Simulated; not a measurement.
# From density of states to photoemission: KZnF₃

KZnF₃ in the cubic space group Pm3̄m, a = 4.050 Å. Computed with PBEsol (a plane-wave cutoff of 420 eV and 6 × 6 × 6 k-points); the density of states was taken on 12 × 12 × 12 k-points. Each shell's density of states is weighted with its atomic cross section and its angular factor (unpolarised light, analyser at 45°) and broadened (Gaussian of 0.6 eV, Lorentzian of 0.1 eV growing by 0.05 eV per eV of depth).

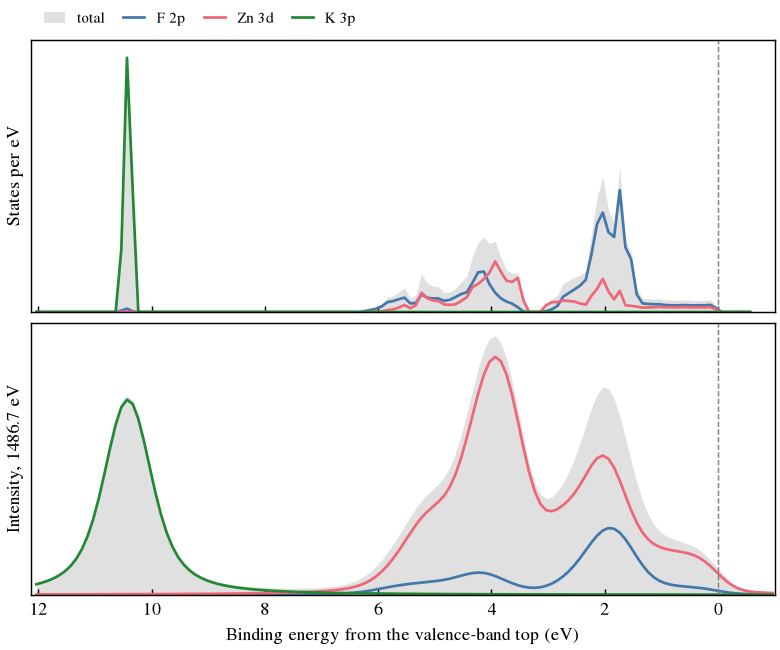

Of the filled states in the plot 51 % are F 2p, but they give 13 % of the intensity that these states yield at 1486.7 eV, since their cross section per electron is small. In the plot the spectrum peaks at 2.0 eV (Zn 3d, 67 %), 3.9 eV (Zn 3d, 92 %) and 10.4 eV (K 3p, 99 %). Another strong line lies outside the plot: F 2s at 21.0 eV.

Measured spectra hold satellites and a background too, and their peaks are shifted by self-energy effects. With PBEsol, a closed shell like Zn 3d comes out too close to the valence-band top.

Cost of the run (SCF, bands and DOS, PBEsol, KZnF3, 5 atoms, k-mesh 6×6×6, cutoff 420 eV, dense mesh 12×12×12): 8.8 s of wall time on 2 threads of Intel Xeon Platinum 8488C (Sapphire Rapids), shared host.
